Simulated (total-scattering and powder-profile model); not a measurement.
# Ripples and resolution in the pair distribution function of Mg₂BiPO₆

Mg₂BiPO₆, orthorhombic, space group Cmcm (No. 63), with a = 7.777 Å, b = 11.884 Å and c = 5.271 Å (computed by DFT). G(r) was computed from the structure for X-rays, with the data cut at Q = 8, 22 and 35 Å⁻¹.

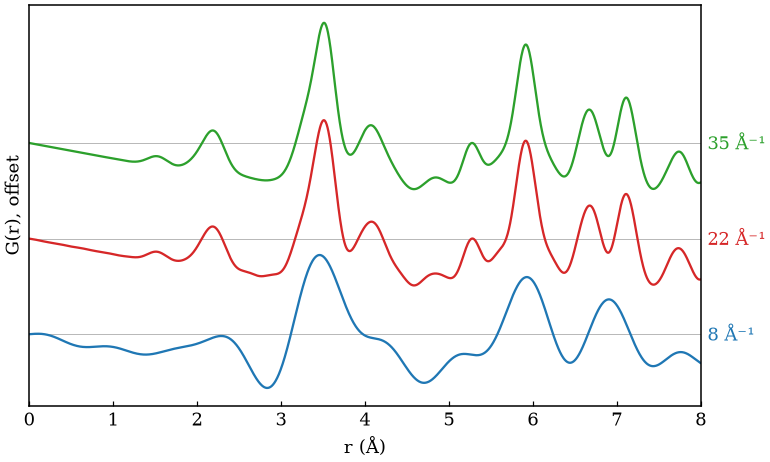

Two distances can be told apart only if they differ by about π/Q_max, which is 0.39 Å at 8 Å⁻¹ and 0.09 Å at 35 Å⁻¹. Thermal motion sets another limit: the pairs at the first distance alone give a peak about 0.29 Å wide, however far the data go. The cut also leaves ripples around every peak, with a period of about 2π/Q_max, 0.79 Å in the lowest curve. They are no distances, though they look like small peaks. Whether Mg₂BiPO₆ takes this structure at room conditions isn't tested here.
